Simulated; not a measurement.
# The substitutional impurity Au_Li in LiF (Fm-3m) at charge +1

Aim: the structure, spin and electronic states of Au_Li in LiF (Fm-3m) with charge +1. The model is a cell of 54 host atoms with 1 Li taken out and 1 Au put in.

Main program and level: unnamed code; plane-wave PAW DFT, PBEsol; relaxation and single points of a defect supercell at fixed charge in a uniform background.

**1. The structure**

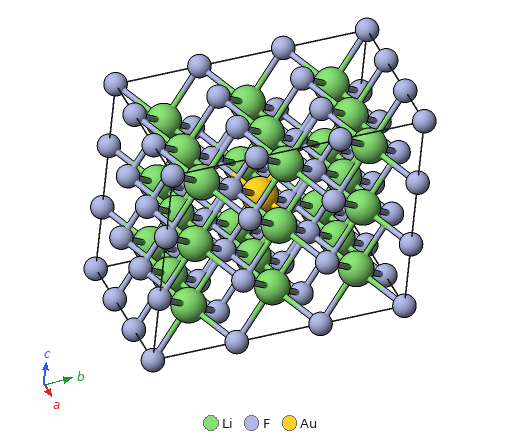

The cell as given, slightly off an axis (lithium green, fluorine light blue, gold yellow). Bonds to atoms that aren't drawn are left out. Some periodic images of atoms are drawn too.

The cell holds 54 atoms: 26 Li, 27 F and 1 Au. Cell: a = 8.499 Å, b = 8.499 Å, c = 8.499 Å, α = 60.0°, β = 60.0°, γ = 60.0°. It derives from LiF (space group Fm-3m). Nearest the centre at fractional (0.667, 0.667, 0.333): Au51 at 0.00 Å, F28 at 2.00 Å, F34 at 2.00 Å, F32 at 2.00 Å, F44 at 2.00 Å, F46 at 2.00 Å, F50 at 2.00 Å, Li13 at 2.83 Å. The cell carries charge +1.

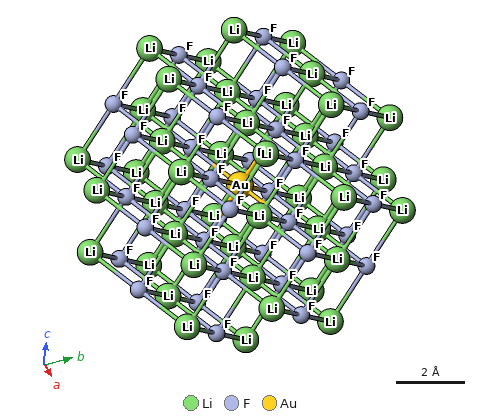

The atoms within 5 Å of the centre.

Structure file:

```xyz
54
Lattice="0.0000 6.0099 6.0099 6.0099 0.0000 6.0099 6.0099 6.0099 0.0000" Properties=species:S:1:pos:R:3 pbc="T T T"
Li    0.0000    0.0000    0.0000
F     2.0033    2.0033    2.0033
Li    2.0033    2.0033    0.0000
F     4.0066    4.0066    2.0033
Li    4.0066    4.0066    0.0000
F     6.0099    6.0099    2.0033
Li    2.0033    0.0000    2.0033
F     4.0066    2.0033    4.0066
Li    4.0066    2.0033    2.0033
F     6.0099    4.0066    4.0066
Li    6.0099    4.0066    2.0033
F     8.0132    6.0099    4.0066
Li    4.0066    0.0000    4.0066
F     6.0099    2.0033    6.0099
Li    6.0099    2.0033    4.0066
F     8.0132    4.0066    6.0099
Li    8.0132    4.0066    4.0066
F    10.0165    6.0099    6.0099
Li    0.0000    2.0033    2.0033
F     2.0033    4.0066    4.0066
Li    2.0033    4.0066    2.0033
F     4.0066    6.0099    4.0066
Li    4.0066    6.0099    2.0033
F     6.0099    8.0132    4.0066
Li    2.0033    2.0033    4.0066
F     4.0066    4.0066    6.0099
Li    4.0066    4.0066    4.0066
F     6.0099    6.0099    6.0099
Li    6.0099    6.0099    4.0066
F     8.0132    8.0132    6.0099
Li    4.0066    2.0033    6.0099
F     6.0099    4.0066    8.0132
Li    6.0099    4.0066    6.0099
F     8.0132    6.0099    8.0132
Li    8.0132    6.0099    6.0099
F    10.0165    8.0132    8.0132
Li    0.0000    4.0066    4.0066
F     2.0033    6.0099    6.0099
Li    2.0033    6.0099    4.0066
F     4.0066    8.0132    6.0099
Li    4.0066    8.0132    4.0066
F     6.0099   10.0165    6.0099
Li    2.0033    4.0066    6.0099
F     4.0066    6.0099    8.0132
Li    4.0066    6.0099    6.0099
F     6.0099    8.0132    8.0132
Li    6.0099    8.0132    6.0099
F     8.0132   10.0165    8.0132
Li    4.0066    4.0066    8.0132
F     6.0099    6.0099   10.0165
Au    6.0099    6.0099    8.0132
F     8.0132    8.0132   10.0165
Li    8.0132    8.0132    8.0132
F    10.0165   10.0165   10.0165
```

The host's dielectric constants go in as inputs: 2.09 for the electrons alone, 9.46 with the ions, from a response run on this crystal (DFPT, PBEsol) at that run's own cell.

The cell's shortest repeat is 8.5 Å.

The run is spin-polarised, with the moment locked to 1 μB.

**2. Relaxing the atoms, PBEsol**

Each atom starts 0.05 Å or so off its site in a random direction: a symmetric start keeps its symmetry, and would miss off-centre moves and Jahn–Teller distortions. Forces are taken at one point at (¼, ¼, ¼). The cell holds 1 electron fewer than the neutral one, with a uniform background that keeps it neutral on the whole. The electron count is odd, so at least one spin is unpaired; this run locks the moment at 1 μB.

qp1_M1.relax/input.yaml

```yaml
crystal:
  lattice:
    - [0.0, 2.00329385, 2.00329385]
    - [2.00329385, 0.0, 2.00329385]
    - [2.00329385, 2.00329385, 0.0]
  atoms:
    - { symbol: Li, position: [0.0, 0.0, 0.0] }
    - { symbol: F, position: [0.5, 0.5, 0.5] }
  supercell: [3, 3, 3]
  defects: [{ substitution: { at: 50, symbol: Au } }]
total_charge: 1
basis:
  ecutwfc: 420
  xc_grid: 2
hamiltonian:
  xc: pbesol
  pseudopotentials: { kind: paw, paw: { folder: soft_1 }, xc_functional: pbe }
kpoints:
  mp_grid: { grid: [1, 1, 1], shift: [0.25, 0.25, 0.25] }
magnetization:
  spin_polarized: true
  initial_magnetization: 1
  spin_locking: { lock_magnetization: hard }
scf:
  occupations: { method: fixed }
  max_iter: 60
output:
  forces: true
  charged_corrections: { epsilon: 2.09, static_epsilon: 9.46 }
relax:
  f_tol: 0.02
  max_steps: 80
  random_displacement: { amplitude: 0.05, seed: 8042 }
checkpoint:
  write: "../qp1_M1.relax.run"
  compress: false
  write_wavefunctions: true
  write_every: 100000
```

Run with:

```bash
$ dft run input.yaml --threads 4 --pin off --max-ram 7536MiB --backend cpu --events-out ev --progress --plain --runs-dir out
```

Numbers of over 12 decimals in the logs are rounded to 6 here.

Output:

```text
[... repeated set-up lines and file paths are left out, and long positions are rounded to six places ...]
Engine: dft, aarch64-unknown-linux-gnu
Pseudopotentials: kind: paw
Pseudopotential: Li, paw, valence charge 3, recommended cutoff 420 eV (normal), soft_1/Li.paw
Pseudopotential: F, paw, valence charge 7, recommended cutoff 420 eV (normal), soft_1/F.paw
Pseudopotential: Au, paw, valence charge 19, recommended cutoff 420 eV (normal), soft_1/Au.paw
Functional definition: PBEsol
  exchange = pbesol_x
  correlation = pbesol_c
Crystal: 54 atoms, lattice volume = 434.138 Å³
Basis set: ecut = 420 eV, 8441 PW (Γ), exchange–correlation on 120×120×120 points (8 copies of the dense FFT grid, shifted against one another)
Bands: 197, of which v1, the nominal top of the filled ones, is band 143 counted from 1 (142 counted from 0)
Symmetry: 1 space group operations
k-points: 1
Non-local potential: Li, projectors of the file, l = 0: 3, l = 1: 2, l = 2: 1
Non-local potential: F, projectors of the file, l = 0: 2, l = 1: 2, l = 2: 1
Non-local potential: Au, projectors of the file, l = 0: 3, l = 1: 2, l = 2: 2, l = 3: 1
PAW form: soft (Blöchl's): semilocal exchange-correlation on the pseudo side does not see the compensation charge
PAW frozen core: F, regenerated for the run's functional, and the local potential with it (the file was generated under x = pbe(κ = 0.804, μ = 0.219515), c = pbe(β = 0.066725))
PAW frozen core: Au, regenerated for the run's functional, and the local potential with it (the file was generated under x = pbe(κ = 0.804, μ = 0.219515), c = pbe(β = 0.066725))
PAW one-centre angular grid: Li, 110 points (default); XC on 64 Gauss nodes
PAW one-centre angular grid: F, 110 points (default); XC on 64 Gauss nodes
PAW one-centre angular grid: Au, 590 points (default); XC on 64 Gauss nodes
Initial density: superposition of atomic densities (chi_scale 0.1, normalization cell, long waves kept (reshape's long-wave potential 0.53 eV rms))
Starting moments: Σ|m| = 1 μB on 54 of 54 sites
Initial wavefunctions: pseudopotential atomic-orbital guess
Functional: x = pbesol(κ = 0.804, μ = 0.123457), c = pbesol(β = 0.046)
SCF iter   1: F=—  HF=-39979.009830 eV  |F-HF|=—  |Δ(HF+E_count)|=         —  Δρ=4.38e-2 (↑4.19e-2 ↓4.38e-2)  dr2=2.37e1  dr2_m=3.62e-1  M=1.000 μB ∫|m|=1.037 μB  β_m=0.30  ethr=3.10e-3  ⟨swp⟩=5.0  Hψ=1182  notcnv=0  defer=96
preconditioner: auto → Resta (q_TF=auto, 2.543 Å⁻¹)  ε∞=2.9  [insulator: Δε(μ)=0.175 eV  Ē_g=19.424 eV  n_scr=112 (ndim 8)  ℏωp=26.7 eV  f_vac=0.000  ε∞_Penn≈2.9]
spin=Collinear: Resta preconditioning applied to the charge; magnetization (m = ρ↑ − ρ↓) channel mixes plain (no charge-response kernel on spin).
SCF iter   2: F=—  HF=-39975.866386 eV  |F-HF|=—  |Δ(HF+E_count)|=    3.14e0  Δρ=2.60e-2 (↑2.57e-2 ↓2.60e-2)  dr2=6.62e0  dr2_m=2.84e-1  M=1.000 μB ∫|m|=1.045 μB  β_m=0.45  ethr=3.10e-3  ⟨swp⟩=3.0  Hψ=705  notcnv=0  defer=102
SCF iter   3: F=—  HF=-39976.601721 eV  |F-HF|=—  |Δ(HF+E_count)|=   7.35e-1  Δρ=2.06e-2 (↑9.39e-3 ↓2.06e-2)  dr2=1.55e0  dr2_m=3.39e-1  M=1.000 μB ∫|m|=1.056 μB  β_m=0.56  ethr=2.32e-3  ⟨swp⟩=3.0  Hψ=705  notcnv=0  defer=102
SCF iter   4: F=—  HF=-39976.954711 eV  |F-HF|=—  |Δ(HF+E_count)|=   3.53e-1  Δρ=1.94e-2 (↑5.98e-3 ↓1.94e-2)  dr2=1.20e0  dr2_m=3.01e-1  M=1.000 μB ∫|m|=1.063 μB  β_m=0.50  ethr=5.44e-4  ⟨swp⟩=2.0  Hψ=557  notcnv=0  defer=105
SCF iter   5: F=—  HF=-39976.895771 eV  |F-HF|=—  |Δ(HF+E_count)|=   5.89e-2  Δρ=1.30e-2 (↑2.66e-3 ↓1.30e-2)  dr2=3.77e-1  dr2_m=1.56e-1  M=1.000 μB ∫|m|=1.058 μB  β_m=0.49  ethr=4.20e-4  ⟨swp⟩=2.0  Hψ=460  notcnv=0  defer=105
SCF iter   6: F=—  HF=-39976.887191 eV  |F-HF|=—  |Δ(HF+E_count)|=   8.58e-3  Δρ=1.22e-2 (↑1.12e-3 ↓1.22e-2)  dr2=2.93e-1  dr2_m=1.46e-1  M=1.000 μB ∫|m|=1.061 μB  β_m=0.55  ethr=1.32e-4  ⟨swp⟩=2.0  Hψ=556  notcnv=0  defer=105
SCF iter   7: F=—  HF=-39976.872581 eV  |F-HF|=—  |Δ(HF+E_count)|=   1.46e-2  Δρ=6.61e-3 (↑4.86e-4 ↓6.61e-3)  dr2=8.29e-2  dr2_m=4.32e-2  M=1.000 μB ∫|m|=1.058 μB  β_m=0.55  ethr=1.03e-4  ⟨swp⟩=2.0  Hψ=445  notcnv=0  defer=101
SCF iter   8: F=—  HF=-39976.866760 eV  |F-HF|=—  |Δ(HF+E_count)|=   5.82e-3  Δρ=9.39e-3 (↑3.07e-4 ↓9.39e-3)  dr2=1.69e-1  dr2_m=8.65e-2  M=1.000 μB ∫|m|=1.067 μB  β_m=0.78  ethr=2.91e-5  ⟨swp⟩=2.0  Hψ=447  notcnv=0  defer=105
SCF iter   9: F=—  HF=-39976.885956 eV  |F-HF|=—  |Δ(HF+E_count)|=   1.92e-2  Δρ=1.31e-2 (↑2.91e-4 ↓1.31e-2)  dr2=3.15e-1  dr2_m=1.71e-1  M=1.000 μB ∫|m|=1.066 μB  β_m=0.55  ethr=2.91e-5  ⟨swp⟩=2.0  Hψ=642  notcnv=0  defer=102
SCF iter  10: F=—  HF=-39976.872680 eV  |F-HF|=—  |Δ(HF+E_count)|=   1.33e-2  Δρ=1.05e-2 (↑8.51e-5 ↓1.05e-2)  dr2=2.06e-1  dr2_m=1.10e-1  M=1.000 μB ∫|m|=1.063 μB  β_m=0.65  ethr=2.91e-5  ⟨swp⟩=2.0  Hψ=502  notcnv=0  defer=97
SCF iter  11: F=—  HF=-39976.863943 eV  |F-HF|=—  |Δ(HF+E_count)|=   8.74e-3  Δρ=7.81e-3 (↑8.01e-5 ↓7.81e-3)  dr2=1.14e-1  dr2_m=6.05e-2  M=1.000 μB ∫|m|=1.063 μB  β_m=0.52  ethr=2.91e-5  ⟨swp⟩=2.0  Hψ=446  notcnv=0  defer=101
SCF iter  12: F=—  HF=-39976.863202 eV  |F-HF|=—  |Δ(HF+E_count)|=   7.41e-4  Δρ=4.24e-3 (↑4.68e-5 ↓4.24e-3)  dr2=3.26e-2  dr2_m=1.80e-2  M=1.000 μB ∫|m|=1.059 μB  β_m=0.39  ethr=2.91e-5  ⟨swp⟩=1.5  Hψ=301  notcnv=0  defer=94
SCF iter  13: F=-39976.414863 eV  HF=-39976.865212 eV  |F-HF|=4.50e-1  |Δ(HF+E_count)|=   2.01e-3  Δρ=2.14e-2 (↑6.50e-5 ↓2.14e-2)  dr2=8.17e-1  dr2_m=4.55e-1  M=1.000 μB ∫|m|=1.062 μB  β_m=0.25  ethr=1.14e-5  ⟨swp⟩=2.0  Hψ=446  notcnv=0  defer=97  recentre
SCF iter  14: F=-39976.850927 eV  HF=-39976.863503 eV  |F-HF|=1.26e-2  |Δ(HF+E_count)|=   1.71e-3  Δρ=3.57e-3 (↑2.95e-5 ↓3.57e-3)  dr2=2.29e-2  dr2_m=1.27e-2  M=1.000 μB ∫|m|=1.058 μB  β_m=0.38  ethr=1.14e-5  ⟨swp⟩=2.0  Hψ=446  notcnv=0  defer=95
SCF iter  15: F=-39976.854870 eV  HF=-39976.863213 eV  |F-HF|=8.34e-3  |Δ(HF+E_count)|=   2.89e-4  Δρ=2.96e-3 (↑1.28e-5 ↓2.96e-3)  dr2=1.55e-2  dr2_m=8.71e-3  M=1.000 μB ∫|m|=1.058 μB  β_m=0.22  ethr=8.04e-6  ⟨swp⟩=1.0  Hψ=300  notcnv=0  defer=94
SCF iter  16: F=-39976.857016 eV  HF=-39976.862932 eV  |F-HF|=5.92e-3  |Δ(HF+E_count)|=   2.81e-4  Δρ=2.48e-3 (↑7.66e-6 ↓2.48e-3)  dr2=1.10e-2  dr2_m=6.13e-3  M=1.000 μB ∫|m|=1.057 μB  β_m=0.13  ethr=5.45e-6  ⟨swp⟩=1.0  Hψ=300  notcnv=0  defer=94
SCF iter  17: F=-39976.856692 eV  HF=-39976.862790 eV  |F-HF|=6.10e-3  |Δ(HF+E_count)|=   1.42e-4  Δρ=2.49e-3 (↑8.19e-6 ↓2.49e-3)  dr2=1.11e-2  dr2_m=6.17e-3  M=1.000 μB ∫|m|=1.056 μB  β_m=0.05  ethr=3.86e-6  ⟨swp⟩=1.0  Hψ=300  notcnv=0  defer=94
[...]
relax step   4: F+E_penalty+E_count = -39979.46031237 eV  Δ(F+E_penalty+E_count) = -4.399e-1 eV  max|allowed force component| = 2.602e-1 eV/Å  Δτ_max = 0.0904 Å  (10 SCF iters, accepted)
relax step   5: F+E_penalty+E_count = -39979.47878461 eV  Δ(F+E_penalty+E_count) = -1.847e-2 eV  max|allowed force component| = 9.364e-2 eV/Å  Δτ_max = 0.0162 Å  (6 SCF iters, dr2 threshold 4.23e-6 eV, accepted)
relax step   6: F+E_penalty+E_count = -39979.51224045 eV  Δ(F+E_penalty+E_count) = -3.346e-2 eV  max|allowed force component| = 1.771e-1 eV/Å  Δτ_max = 0.1500 Å  (10 SCF iters, dr2 threshold 5.48e-7 eV, accepted)
relax step   7: F+E_penalty+E_count = -39979.50392179 eV  Δ(F+E_penalty+E_count) = +8.319e-3 eV  max|allowed force component| = 1.467e-1 eV/Å  Δτ_max = 0.0338 Å  (6 SCF iters, dr2 threshold 4.06e-6 eV, rejected (line search))
relax step   8: F+E_penalty+E_count = -39979.52012312 eV  Δ(F+E_penalty+E_count) = -7.883e-3 eV  max|allowed force component| = 3.798e-2 eV/Å  Δτ_max = 0.0164 Å  (8 SCF iters, accepted)
SCF iter   1: F=—  HF=-39979.520018 eV  |F-HF|=—  |Δ(HF+E_count)|=         —  Δρ=1.31e-3 (↑8.98e-4 ↓1.31e-3)  dr2=6.39e-3  dr2_m=7.49e-4  M=1.000 μB ∫|m|=1.110 μB  β_m=0.30  ethr=3.52e-5  ⟨swp⟩=5.0  Hψ=687  notcnv=0  defer=105
SCF iter   2: F=—  HF=-39979.520820 eV  |F-HF|=—  |Δ(HF+E_count)|=   8.02e-4  Δρ=8.70e-4 (↑6.29e-4 ↓8.70e-4)  dr2=2.90e-3  dr2_m=3.00e-4  M=1.000 μB ∫|m|=1.110 μB  β_m=0.57  ethr=2.24e-6  ⟨swp⟩=2.0  Hψ=412  notcnv=0  defer=104
SCF iter   3: F=—  HF=-39979.521871 eV  |F-HF|=—  |Δ(HF+E_count)|=   1.05e-3  Δρ=1.85e-4 (↑1.50e-4 ↓1.85e-4)  dr2=3.01e-4  dr2_m=9.77e-6  M=1.000 μB ∫|m|=1.110 μB  β_m=0.56  ethr=1.02e-6  ⟨swp⟩=2.0  Hψ=531  notcnv=0  defer=105
SCF iter   4: F=—  HF=-39979.521879 eV  |F-HF|=—  |Δ(HF+E_count)|=   7.84e-6  Δρ=5.93e-5 (↑3.78e-5 ↓5.93e-5)  dr2=2.02e-5  dr2_m=1.48e-6  M=1.000 μB ∫|m|=1.110 μB  β_m=0.69  ethr=1.06e-7  ⟨swp⟩=2.0  Hψ=525  notcnv=0  defer=94
SCF iter   5: F=—  HF=-39979.522498 eV  |F-HF|=—  |Δ(HF+E_count)|=   6.19e-4  Δρ=2.22e-5 (↑2.03e-5 ↓2.22e-5)  dr2=4.51e-6  dr2_m=4.49e-8  M=1.000 μB ∫|m|=1.110 μB  β_m=0.61  ethr=7.10e-9  ⟨swp⟩=2.0  Hψ=555  notcnv=0  defer=94
SCF iter   6: F=—  HF=-39979.522498 eV  |F-HF|=—  |Δ(HF+E_count)|=   3.60e-7  Δρ=6.73e-6 (↑5.53e-6 ↓6.73e-6)  dr2=3.04e-7  dr2_m=1.04e-8  M=1.000 μB ∫|m|=1.110 μB  β_m=0.75  ethr=1.58e-9  ⟨swp⟩=2.0  Hψ=515  notcnv=0  defer=94
SCF iter   7: F=-39979.522498 eV  HF=-39979.522498 eV  |F-HF|=1.11e-9  |Δ(HF+E_count)|=   2.88e-7  Δρ=1.65e-6 (↑1.43e-6 ↓1.65e-6)  dr2=2.54e-8  dr2_m=5.67e-10  M=1.000 μB ∫|m|=1.110 μB  ethr=3.51e-11  ⟨swp⟩=3.0  Hψ=972  notcnv=0
SCF 9 converged in 7 iterations: F = -39979.522498 eV  dr2 = 2.54e-8
relax step   9: F+E_penalty+E_count = -39979.52249812 eV  Δ(F+E_penalty+E_count) = -2.375e-3 eV  max|allowed force component| = 1.406e-2 eV/Å  Δτ_max = 0.0183 Å  (7 SCF iters, accepted)
NSCF: frozen V_eff on 1 k-points
the band table was solved once a step of the walk had ended and its energy, with any forces and stress, was formed, with the checks that follow a solve (1877 applications of the Hamiltonian). They found nothing against the state; [...]
SCF converged after 7 iterations
Stability checked in part: among states of this total moment the steps that led to this state did not find it unstable. No probe was made; neither looks for a lower state of another moment (fixed_total_moment; see scf.lower_state_search)
Magnetization: 1.0000 μB (143.0000 up, 142.0000 down)
Absolute magnetization: 1.1057 μB (∫|ρ↑−ρ↓|, with the PAW one-centre terms)
Spin contamination: 0.0019 ħ² per cell (⟨S²⟩ above its minimum at these occupations)
Per-site moments (μB) at R_I (Å): [(0.00139748, 0.799360), (0.000867159, 0.792124), (-7.152267327209065e-6, 0.823848), [... 51 left out ...]
Free energy (F): -39979.522498 eV
Harris-Foulkes:  -39979.522498 eV  (|F-HF|=1.11e-9)
Internal energy: -39979.522498 eV  (E = F + TS)
E sigma→0 (E₀):  -39979.522498 eV
Fermi energy:    4.116898 (↑ 3.965957, ↓ 4.116898) eV
--- Per-component energies (eV) ---
  E_band       = -3361.591836
  E_kinetic    = 6380.399960
  E_local      = -20048.866685  (includes V_loc(G=0)·N_el)
  E_nonlocal   = 1965.045198
  E_hartree    = 7184.680029
  E_xc         = -2513.948100
  E_vxc        = -3232.041709  (∫ρ·V_xc dr)
  E_paw        = -15532.959003  (= ΣΔE_a)
  E_vpaw       = -2795.516048  (= ΣTr[D̂ρ^β])
  E_aug_tail   = 0.027723  (compensation charges beyond the density's cutoff)
  E_ewald      = -17415.357099
  E_core_change = 1.455479  (= ΣΔE_core)
  E_smearing   = -0.000000  (= −TS)
  E_closure    = -0.000000  (closes the sum)
  E_deformation_potential = 16.393484  (in the stress; not in F)
  Σ components = -39979.522498   (vs F -39979.522498, Δ=0.00e0)
--- Forces (eV/Å), atoms counted from 1 ---
  atom   1  Li     0.00052585    -0.00101989    -0.00380877
  atom   2  F      0.00277552    -0.00353476    -0.00022716
  [... 25 atoms left out ...]
  atom  28  F     -0.00089474     0.00855194    -0.00797092
  [... 3 atoms left out ...]
  atom  32  F      0.00432018    -0.00814173     0.00606354
  [... 1 atom left out ...]
  atom  34  F     -0.01405771     0.00148458     0.00404873
  atom  35  Li    -0.00919928     0.00173436    -0.00834505
  [... 8 atoms left out ...]
  atom  44  F      0.01315690     0.00185735    -0.00542876
  [... 1 atom left out ...]
  atom  46  F     -0.00083715     0.00988738    -0.00477217
  atom  47  Li    -0.00109735    -0.00403590     0.00490387
  [... 2 atoms left out ...]
  atom  50  F      0.00282707    -0.01040996     0.00550208
  atom  51  Au     0.00084818     0.00235727     0.00058899
  [... 1 atom left out ...]
  atom  53  Li    -0.00652917     0.00720230    -0.00024828
  [... 1 atom left out ...]
  max |Σ_I F_I| component: 9.04e-5 eV/Å
--- Charged-cell corrections in eV (Makov–Payne, q = +1.000 e, ε = 9.460) ---
  F (periodic)     = -39979.522498  (uncorrected; the corrections below are reported, never added to it)
  E_corr1          = +0.290309  (monopole, q²α_M/2εL)
  F Makov-Payne    = -39979.232189  (F + E_corr1; no measured alignment; for a localised charge, not one spread in a band: unchecked)
  no potential alignment in this run, which stands beside a crystal: run the host's input off dft write-host-input, and read the two finished runs by dft place-levels (neither reads a slab, a wire or a sheet, whose cell leaves a vacuum)
--- Band table (eV) ---
  k-point 0 ↑: bands = ["-100.5908", "-52.3206", "-52.3154", "-51.3974", [... 189 left out ...] "19.1724", "19.2677", "19.3386", "19.3755"]
  k-point 0 ↓: bands = ["-100.2115", "-51.7336", "-51.7306", "-51.2209", [... 189 left out ...] "19.1771", "19.2737", "19.3441", "19.3901"]
--- Relaxed structure (9 steps of the walk, 7 accepted, 0 SCFs on fresh bases) ---
  F+E_penalty+E_count = -39979.52249812 eV   max|allowed force component| = 1.406e-2 eV/Å
  atoms:
    - { symbol: Li, position: [0.002960, 0.003446, -0.002638] }
    - { symbol: F, position: [0.172972, 0.160325, 0.166272] }
    [... 25 atoms left out ...]
    - { symbol: F, position: [0.491212, 0.491457, 0.508587] }
    [... 3 atoms left out ...]
    - { symbol: F, position: [0.491541, 0.841598, 0.158120] }
    [... 1 atom left out ...]
    - { symbol: F, position: [0.472094, 0.861979, 0.528944] }
    - { symbol: Li, position: [0.320896, 0.676181, 0.679339] }
    [... 8 atoms left out ...]
    - { symbol: F, position: [0.860458, 0.472082, 0.138766] }
    [... 1 atom left out ...]
    - { symbol: F, position: [0.841043, 0.492302, 0.509466] }
    - { symbol: Li, position: [0.666225, 0.320730, 0.680244] }
    [... 2 atoms left out ...]
    - { symbol: F, position: [0.841544, 0.842421, 0.159122] }
    - { symbol: Au, position: [0.666257, 0.667047, 0.333803] }
    [... 1 atom left out ...]
    - { symbol: Li, position: [0.657415, 0.676085, 0.679301] }
    [... 1 atom left out ...]
```

The job ended after 87 s (4 threads of Arm Neoverse V1, shared host; peak memory 1.3 GiB).

(Continued in part 2 of 2.)

[Logs are printed without paths, hosts, clocks, repeated set-up lines and the standing remarks that a program may print on its own settings, such as how far it seeks lower states.]

[Hosts, paths, dates, database ids (printed as entryN), source tags and the programs' standing remarks are cut or masked in the printed files.]

[A defect's name tells the site on which it was built; relaxed atoms can leave that site.]

[For some hosts the program warned that the k-mesh of the response run may be too coarse for force constants and the static dielectric constant; such warnings are not shown here.]
